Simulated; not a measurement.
# K: the cost of one run

Computed with an electronic-structure code (DFT PBE, scalar-relativistic, plane waves, PAW, unless a step's input says otherwise).

The COD entry's cell or inner coordinates are ideal or old and differ from later refinements, so a difference from it is no clean test against experiment.

2 further runs of the same task are left out: 2 set aside as unsound or not needed.

**1. The system as given**

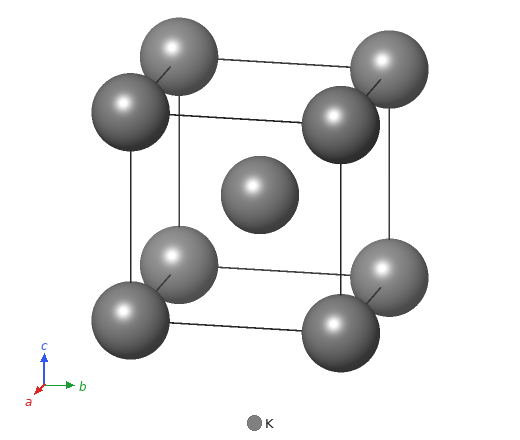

The starting structure, seen slightly off an axis (potassium grey). Atoms on the faces are drawn again on the opposite ones. The cell drawn here is the conventional one.

As a file:

```
CELL_PARAMETERS angstrom
-2.64093 2.64093 2.64093
2.64093 -2.64093 2.64093
2.64093 2.64093 -2.64093
ATOMIC_POSITIONS crystal
K 0.00000 0.00000 0.00000
```

It is the result of an earlier relaxation at this level (volume 73.68 Å³/atom; gap on the mesh: none (metal)).

**2. A bulk reference on a matched mesh**

The same crystal, re-cut so that c stands normal to the (110) plane; its mesh matches that of the cells to come, so errors of the mesh cancel.

Input file input.yaml:

```yaml
crystal:
  lattice:
    - [4.5742167433, 0.0, 0.0]
    - [-3.0494778289, 4.3126129037, 0.0]
    - [0.0, 0.0, 7.4696646626]
  atoms:
    - { symbol: K, position: [0.0, 0.0, 0.0] }
    - { symbol: K, position: [0.0, 0.5, 0.5] }
basis:
  ecutwfc: 420
kpoints:
  mp_grid: { grid: [10, 10, 6] }
hamiltonian:
  xc: pbe
scf:
  occupations: { method: gaussian, width: 0.1 }
output:
  forces: true
  stress: true
  eigenvalues: true
```

Run with:

```sh
> dft run input.yaml --threads 4 --pin off --max-ram 9216MiB --backend cpu --events-out ev --progress --plain --runs-dir out
```

**Question.** How long does this run take on 4 threads of AMD EPYC 7R43 (Zen 3), shared host, and how much memory does it need?

About 2.3 s, with a peak of 0.57 GiB.
